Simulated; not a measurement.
# Geometry relaxation, with input and output: SbAs (part 1 of 2)

System: SbAs (2 atoms in the cell).
Method: DFT LDA, scalar-relativistic, plane waves, PAW, no spin polarisation.

The structure derives from an entry of the Crystallography Open Database. It belongs to a series of runs on one base structure; here: relaxed at 10 GPa.

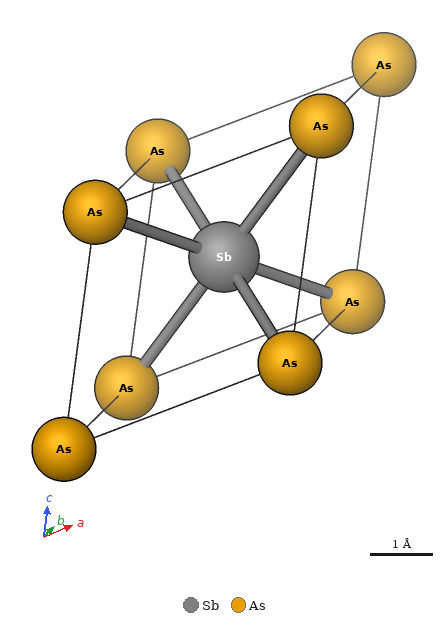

**Figure 1.** The starting structure (ball-and-stick view of the cell of the calculation, seen slightly off an axis). An atom can appear more than once, as a periodic image. Near neighbours in the periodic cell (some may lie outside the picture): Sb has 6 As at 2.83 Å; As has 6 Sb at 2.83 Å.

**Input file**
```yaml
crystal:
  lattice:
    - [2.0010625715, 1.1553140143, 3.2676500395]
    - [-2.0010625715, 1.1553140143, 3.2676500395]
    - [0.0, -2.3106280286, 3.2676500395]
  atoms:
    - { symbol: Sb, position: [0.5, 0.5, 0.5] }
    - { symbol: As, position: [0.0, 0.0, 0.0] }
basis:
  ecutwfc: 420
kpoints:
  mp_grid: { grid: [14, 14, 14] }
hamiltonian:
  xc: lda
scf:
  occupations: { method: fermi_dirac, width: 0.15 }
output:
  forces: true
  stress: true
  eigenvalues: true
relax:
  adjacent_minimum: "off"
  f_tol: 0.001
  max_steps: 60
  cell: { stress_tol: 0.02, p_target: 10.0 }
```

Machine: 1 thread of Arm Neoverse V1, 24 GiB of memory available, shared host.

Run as:
```bash
dft run input.yaml --threads 1 --pin off --max-ram 3072MiB --backend cpu --events-out ev --progress --plain --runs-dir out
```

**The program's output**
```
Warning: 36 symmetry operations that the atoms keep within the bar at which the run's group was sought (crystal.symmetry.tolerance 1.0e-5, or twice it) were not taken beside the 12 unitary ones that the detection took (of a slab, those that keep its plane). If the more symmetric cell is meant, write the vectors of crystal.lattice to more decimals, or, with the positions in fractional coordinates, give it by lengths and angles (which lays the cell in the standard orientation, to which the deck's other Cartesian keys then refer), with the lengths that are meant to be equal typed equal, the angles likewise, and each angle that the symmetry fixes typed at its exact value (of a frozen-density pass: in the run whose state it reads). The detection then takes those 36 too, where the atoms keep them as a group. The lattice (crystal.lattice as typed, or as saved on a frozen-density pass laid at its state's geometry) misses each of them by more than the tolerance, the farthest off changing a squared length by the fraction 4.1e-5. The run does not impose them: its cell is that one, or, where this deck is also told that its lattice was moved onto its group, that cell laid onto the operations that were taken. If the cell is strained on purpose, what lies past the tolerance is rightly left out.
Engine: dft, aarch64-unknown-linux-gnu
Pseudopotentials: kind: paw
Pseudopotential: Sb, paw, valence charge 15, recommended cutoff 420 eV (normal), Sb.paw
Pseudopotential: As, paw, valence charge 15, recommended cutoff 420 eV (normal), As.paw
Functional definition: SPW92
  exchange = slater_x
  correlation = pw_c
Crystal: 2 atoms, lattice volume = 45.326 Å³
Basis set: ecut = 420 eV, 893 PW (Γ)
Bands: 19, of which v1, the nominal top of the filled ones, is band 15 counted from 1 (14 counted from 0)
Symmetry: 12 space group operations
Space group: R-3m (ITA 166), of the structure as read, at distance tolerance 3.6e-5 Å
k-points: 288 of 2744
Non-local potential: Sb, projectors of the file, l = 0: 2, l = 1: 2, l = 2: 2, l = 3: 2
Non-local potential: As, projectors of the file, l = 0: 2, l = 1: 2, l = 2: 3, l = 3: 1
PAW form: soft (Blöchl's): semilocal exchange-correlation on the pseudo side does not see the compensation charge
PAW frozen core: Sb, regenerated for the run's functional, and the local potential with it (the file was generated under x = pbe(κ = 0.804, μ = 0.2195149727645171), c = pbe(β = 0.06672455060314922))
PAW frozen core: As, regenerated for the run's functional, and the local potential with it (the file was generated under x = pbe(κ = 0.804, μ = 0.2195149727645171), c = pbe(β = 0.06672455060314922))
PAW one-centre angular grid: Sb, 590 points (default); XC on 64 Gauss nodes
PAW one-centre angular grid: As, 590 points (default); XC on 64 Gauss nodes
Initial density: superposition of atomic densities (neutral atoms: chi_scale 0, normalization atom), corrected by the library's trained network
Initial wavefunctions: pseudopotential atomic-orbital guess
Functional: x = slater, c = lda
SCF iter   1: F=—  HF=-11109.451705 eV  |F-HF|=—  |Δ(HF+E_count)|=         —  Δρ=6.20e-3  dr2=1.03e-2  ethr=1.77e-3  ⟨swp⟩=5.2  Hψ=25713  notcnv=0
preconditioner: auto → Kerker (q_TF=auto, 2.547 Å⁻¹)  [metal: Δε(μ)=0.029 eV  Ē_g=9.865 eV  σ=0.150 eV  W_gap=0.05  n_scr=14 (ndim 8)  ℏωp=17.4 eV  f_vac=0.000  D(μ)=0.86/eV (n_scr^D=0)]
SCF iter   2: F=—  HF=-11109.447564 eV  |F-HF|=—  |Δ(HF+E_count)|=   4.14e-3  Δρ=3.64e-3  dr2=3.52e-3  ethr=3.45e-5  ⟨swp⟩=1.4  Hψ=7928  notcnv=0
SCF iter   3: F=—  HF=-11109.446390 eV  |F-HF|=—  |Δ(HF+E_count)|=   1.17e-3  Δρ=6.09e-4  dr2=2.73e-4  ethr=1.17e-5  ⟨swp⟩=2.5  Hψ=8898  notcnv=0
SCF iter   4: F=—  HF=-11109.446235 eV  |F-HF|=—  |Δ(HF+E_count)|=   1.55e-4  Δρ=3.08e-4  dr2=5.72e-5  ethr=9.09e-7  ⟨swp⟩=2.0  Hψ=9783  notcnv=0
SCF iter   5: F=—  HF=-11109.446209 eV  |F-HF|=—  |Δ(HF+E_count)|=   2.60e-5  Δρ=9.21e-5  dr2=2.30e-6  ethr=1.91e-7  ⟨swp⟩=2.0  Hψ=8390  notcnv=0
SCF iter   6: F=—  HF=-11109.446208 eV  |F-HF|=—  |Δ(HF+E_count)|=   7.32e-7  Δρ=5.13e-5  dr2=9.98e-7  ethr=7.68e-9  ⟨swp⟩=2.0  Hψ=9854  notcnv=0
SCF iter   7: F=-11109.446208 eV  HF=-11109.446208 eV  |F-HF|=2.21e-8  |Δ(HF+E_count)|=   5.54e-7  Δρ=9.68e-6  dr2=6.18e-8  ethr=3.33e-10  ⟨swp⟩=3.2  Hψ=23266  notcnv=0
SCF 1 converged in 7 iterations: F = -11109.446208 eV  dr2 = 6.18e-8
  greatest PAW one-centre occupation: 0.999 electrons in one spin orbital (limit 2), on the As atom at site 1 (counted from 0), in its partial waves of l = 2
relax step   1: F+E_penalty+E_count = -11109.44620773 eV  Δ(F+E_penalty+E_count) = +0.000e0 eV  max|allowed force component| = 1.052e-30 eV/Å  Δτ_max = 0.0000 Å  P = +3.009 GPa  Ω = 45.326 Å³  (7 SCF iters, dr2 threshold 1.00e-7 eV, accepted)
Crystal: 2 atoms, lattice volume = 39.015 Å³
Basis set: ecut = 420 eV, 749 PW (Γ)
Initial density: handed on by an earlier stage of this run
Initial wavefunctions: those handed on with the density
iter 1 solved again at ethr=4.60e-5 eV; its pass at ethr=3.10e-3 eV (dr2=1.38e-2 eV) is discarded
SCF iter   1: F=—  HF=-11109.008439 eV  |F-HF|=—  |Δ(HF+E_count)|=         —  Δρ=5.68e-3  dr2=1.37e-2  ethr=4.60e-5  ⟨swp⟩=1.3  Hψ=31231  notcnv=0
preconditioner: auto → Kerker (q_TF=auto, 2.611 Å⁻¹)  [metal: Δε(μ)=0.050 eV  Ē_g=10.856 eV  σ=0.150 eV  W_gap=0.08  n_scr=14 (ndim 8)  ℏωp=18.8 eV  f_vac=0.000  D(μ)=0.72/eV (n_scr^D=0)]
SCF iter   2: F=—  HF=-11109.006798 eV  |F-HF|=—  |Δ(HF+E_count)|=   1.64e-3  Δρ=3.82e-3  dr2=6.18e-3  ethr=4.57e-5  ⟨swp⟩=1.0  Hψ=5472  notcnv=0
SCF iter   3: F=—  HF=-11109.005929 eV  |F-HF|=—  |Δ(HF+E_count)|=   8.69e-4  Δρ=1.00e-3  dr2=5.67e-4  ethr=2.06e-5  ⟨swp⟩=2.0  Hψ=6912  notcnv=0
SCF iter   4: F=—  HF=-11109.005559 eV  |F-HF|=—  |Δ(HF+E_count)|=   3.70e-4  Δρ=4.45e-4  dr2=8.09e-5  ethr=1.89e-6  ⟨swp⟩=2.0  Hψ=9809  notcnv=0
SCF iter   5: F=—  HF=-11109.005563 eV  |F-HF|=—  |Δ(HF+E_count)|=   4.14e-6  Δρ=7.85e-5  dr2=1.59e-6  ethr=2.70e-7  ⟨swp⟩=3.0  Hψ=9871  notcnv=0
SCF iter   6: F=-11109.005563 eV  HF=-11109.005563 eV  |F-HF|=2.96e-9  |Δ(HF+E_count)|=   2.38e-8  Δρ=1.41e-5  dr2=3.80e-8  ethr=6.67e-10  ⟨swp⟩=6.7  Hψ=26102  notcnv=0
SCF 2 converged in 6 iterations: F = -11109.005563 eV  dr2 = 3.80e-8
relax step   2: F+E_penalty+E_count = -11109.00556285 eV  Δ(F+E_penalty+E_count) = +4.406e-1 eV  max|allowed force component| = 1.620e-28 eV/Å  Δτ_max = 0.0000 Å  P = +21.783 GPa  Ω = 39.015 Å³  energy of the carried Pulay correction = +1.779e-3 eV  (6 SCF iters, dr2 threshold 2.00e-7 eV, rejected (line search))
Crystal: 2 atoms, lattice volume = 42.751 Å³
Basis set: ecut = 420 eV, 869 PW (Γ)
iter 1 solved again at ethr=2.14e-5 eV; its pass at ethr=3.10e-3 eV (dr2=6.43e-3 eV) is discarded
SCF iter   1: F=—  HF=-11109.353637 eV  |F-HF|=—  |Δ(HF+E_count)|=         —  Δρ=3.61e-3  dr2=6.38e-3  ethr=2.14e-5  ⟨swp⟩=2.0  Hψ=32609  notcnv=0
preconditioner: auto → Kerker (q_TF=auto, 2.572 Å⁻¹)  [metal: Δε(μ)=0.067 eV  Ē_g=10.222 eV  σ=0.150 eV  W_gap=0.11  n_scr=14 (ndim 8)  ℏωp=18.0 eV  f_vac=0.000  D(μ)=0.81/eV (n_scr^D=0)]
SCF iter   2: F=—  HF=-11109.352999 eV  |F-HF|=—  |Δ(HF+E_count)|=   6.38e-4  Δρ=2.44e-3  dr2=2.89e-3  ethr=2.13e-5  ⟨swp⟩=1.0  Hψ=5472  notcnv=0
SCF iter   3: F=—  HF=-11109.352700 eV  |F-HF|=—  |Δ(HF+E_count)|=   2.99e-4  Δρ=6.40e-4  dr2=2.66e-4  ethr=9.65e-6  ⟨swp⟩=2.0  Hψ=9751  notcnv=0
SCF iter   4: F=—  HF=-11109.352564 eV  |F-HF|=—  |Δ(HF+E_count)|=   1.36e-4  Δρ=2.79e-4  dr2=4.12e-5  ethr=8.88e-7  ⟨swp⟩=2.0  Hψ=9790  notcnv=0
SCF iter   5: F=—  HF=-11109.352566 eV  |F-HF|=—  |Δ(HF+E_count)|=   1.27e-6  Δρ=5.71e-5  dr2=9.65e-7  ethr=1.37e-7  ⟨swp⟩=2.1  Hψ=6449  notcnv=0
SCF iter   6: F=—  HF=-11109.352566 eV  |F-HF|=—  |Δ(HF+E_count)|=   7.56e-7  Δρ=6.93e-6  dr2=1.15e-8  ethr=3.22e-9  ⟨swp⟩=2.0  Hψ=7149  notcnv=0
SCF iter   7: F=—  HF=-11109.352566 eV  |F-HF|=—  |Δ(HF+E_count)|=  5.28e-10  Δρ=1.09e-6  dr2=2.12e-10  ethr=3.82e-11  ⟨swp⟩=2.0  Hψ=9844  notcnv=0
SCF iter   8: F=—  HF=-11109.352566 eV  |F-HF|=—  |Δ(HF+E_count)|=  1.18e-10  Δρ=2.35e-7  dr2=2.11e-11  ethr=1.00e-12  ⟨swp⟩=2.0  Hψ=8393  notcnv=0
SCF iter   9: F=-11109.352566 eV  HF=-11109.352566 eV  |F-HF|=0.00e0  |Δ(HF+E_count)|=  5.46e-12  Δρ=6.28e-8  dr2=1.13e-12  ethr=1.00e-12  ⟨swp⟩=5.5  Hψ=22465  notcnv=0
SCF 3 converged in 9 iterations: F = -11109.352566 eV  dr2 = 1.13e-12
relax step   3: F+E_penalty+E_count = -11109.35256636 eV  Δ(F+E_penalty+E_count) = +9.364e-2 eV  max|allowed force component| = 1.015e-28 eV/Å  Δτ_max = 0.0000 Å  P = +9.030 GPa  Ω = 42.751 Å³  energy of the carried Pulay correction = +6.949e-4 eV  (9 SCF iters, accepted)
Crystal: 2 atoms, lattice volume = 42.418 Å³
iter 1 solved again at ethr=1.95e-7 eV; its pass at ethr=3.10e-3 eV (dr2=5.85e-5 eV) is discarded
SCF iter   1: F=—  HF=-11109.332946 eV  |F-HF|=—  |Δ(HF+E_count)|=         —  Δρ=2.88e-4  dr2=4.07e-5  ethr=1.95e-7  ⟨swp⟩=2.8  Hψ=30050  notcnv=0
preconditioner: auto → Kerker (q_TF=auto, 2.575 Å⁻¹)  [metal: Δε(μ)=0.060 eV  Ē_g=10.282 eV  σ=0.150 eV  W_gap=0.10  n_scr=14 (ndim 8)  ℏωp=18.0 eV  f_vac=0.000  D(μ)=0.80/eV (n_scr^D=0)]
SCF iter   2: F=—  HF=-11109.332942 eV  |F-HF|=—  |Δ(HF+E_count)|=   4.45e-6  Δρ=1.94e-4  dr2=1.84e-5  ethr=1.36e-7  ⟨swp⟩=1.0  Hψ=5472  notcnv=0
SCF iter   3: F=—  HF=-11109.332939 eV  |F-HF|=—  |Δ(HF+E_count)|=   2.29e-6  Δρ=5.21e-5  dr2=1.76e-6  ethr=6.14e-8  ⟨swp⟩=2.3  Hψ=9152  notcnv=0
SCF iter   4: F=—  HF=-11109.332938 eV  |F-HF|=—  |Δ(HF+E_count)|=   1.02e-6  Δρ=2.27e-5  dr2=2.59e-7  ethr=5.87e-9  ⟨swp⟩=2.0  Hψ=9801  notcnv=0
SCF iter   5: F=-11109.332938 eV  HF=-11109.332938 eV  |F-HF|=7.28e-11  |Δ(HF+E_count)|=   1.64e-8  Δρ=4.68e-6  dr2=6.39e-9  ethr=6.67e-10  ⟨swp⟩=5.0  Hψ=21762  notcnv=0
SCF 4 converged in 5 iterations: F = -11109.332938 eV  dr2 = 6.39e-9
relax step   4: F+E_penalty+E_count = -11109.33293837 eV  Δ(F+E_penalty+E_count) = +1.963e-2 eV  max|allowed force component| = 3.418e-29 eV/Å  Δτ_max = 0.0000 Å  P = +9.949 GPa  Ω = 42.418 Å³  energy of the carried Pulay correction = +7.877e-4 eV  (5 SCF iters, dr2 threshold 2.00e-7 eV, accepted)
Crystal: 2 atoms, lattice volume = 42.401 Å³
iter 1 solved again at ethr=6.29e-10 eV; its pass at ethr=3.10e-3 eV (dr2=1.89e-7 eV) is discarded
SCF iter   1: F=—  HF=-11109.331855 eV  |F-HF|=—  |Δ(HF+E_count)|=         —  Δρ=1.45e-5  dr2=1.25e-7  ethr=6.29e-10  ⟨swp⟩=2.7  Hψ=29754  notcnv=0
preconditioner: auto → Kerker (q_TF=auto, 2.575 Å⁻¹)  [metal: Δε(μ)=0.062 eV  Ē_g=10.284 eV  σ=0.150 eV  W_gap=0.10  n_scr=14 (ndim 8)  ℏωp=18.0 eV  f_vac=0.000  D(μ)=0.80/eV (n_scr^D=0)]
SCF iter   2: F=—  HF=-11109.331855 eV  |F-HF|=—  |Δ(HF+E_count)|=   1.32e-8  Δρ=9.96e-6  dr2=5.92e-8  ethr=4.17e-10  ⟨swp⟩=1.0  Hψ=5472  notcnv=0
SCF iter   3: F=-11109.331855 eV  HF=-11109.331855 eV  |F-HF|=6.00e-9  |Δ(HF+E_count)|=   6.86e-9  Δρ=2.82e-6  dr2=5.10e-9  ethr=2.14e-11  ⟨swp⟩=3.0  Hψ=21842  notcnv=0
SCF 5 converged in 3 iterations: F = -11109.331855 eV  dr2 = 5.10e-9
relax step   5: F+E_penalty+E_count = -11109.33185526 eV  Δ(F+E_penalty+E_count) = +1.083e-3 eV  max|allowed force component| = 2.104e-30 eV/Å  Δτ_max = 0.0000 Å  P = +9.999 GPa  Ω = 42.401 Å³  energy of the carried Pulay correction = +7.926e-4 eV  (3 SCF iters, dr2 threshold 6.41e-9 eV, accepted)
Initial wavefunctions: pseudopotential atomic-orbital guess (no wavefunctions were taken with the density)
iter 1 solved again at ethr=1.12e-7 eV; its pass at ethr=3.10e-3 eV (dr2=3.37e-5 eV) is discarded
SCF iter   1: F=—  HF=-11109.331024 eV  |F-HF|=—  |Δ(HF+E_count)|=         —  Δρ=6.66e-5  dr2=2.78e-7  ethr=1.12e-7  ⟨swp⟩=2.6  Hψ=38192  notcnv=0
SCF iter   2: F=—  HF=-11109.331024 eV  |F-HF|=—  |Δ(HF+E_count)|=   2.78e-7  Δρ=3.92e-5  dr2=1.76e-7  ethr=9.27e-10  ⟨swp⟩=2.0  Hψ=9816  notcnv=0
SCF iter   3: F=—  HF=-11109.331024 eV  |F-HF|=—  |Δ(HF+E_count)|=   1.72e-8  Δρ=1.59e-5  dr2=3.21e-8  ethr=5.86e-10  ⟨swp⟩=1.0  Hψ=5472  notcnv=0
SCF iter   4: F=—  HF=-11109.331024 eV  |F-HF|=—  |Δ(HF+E_count)|=   7.53e-9  Δρ=2.00e-6  dr2=8.31e-10  ethr=1.07e-10  ⟨swp⟩=2.2  Hψ=9845  notcnv=0
SCF iter   5: F=—  HF=-11109.331024 eV  |F-HF|=—  |Δ(HF+E_count)|=  1.26e-10  Δρ=2.38e-7  dr2=1.76e-11  ethr=2.77e-12  ⟨swp⟩=2.0  Hψ=7326  notcnv=0
SCF iter   6: F=-11109.331024 eV  HF=-11109.331024 eV  |F-HF|=1.82e-12  |Δ(HF+E_count)|=  5.46e-12  Δρ=5.78e-8  dr2=1.80e-12  ethr=1.00e-12  ⟨swp⟩=5.1  Hψ=21580  notcnv=0
SCF 6 converged in 6 iterations: F = -11109.331024 eV  dr2 = 1.80e-12
relax step   6: F+E_penalty+E_count = -11109.33102386 eV  Δ(F+E_penalty+E_count) = +8.314e-4 eV  max|allowed force component| = 1.735e-29 eV/Å  Δτ_max = 0.0000 Å  P = +10.001 GPa  Ω = 42.401 Å³  stress off target by 5.86e-4 GPa  SCF on the basis re-selected at this cell (its energy is not comparable with the rows above)  (6 SCF iters)
```

The LDA cell relaxation behind this (2 atoms in its input) needed 84 s of wall time on one thread of Arm Neoverse V1. The machine was shared, and the program was a development build.
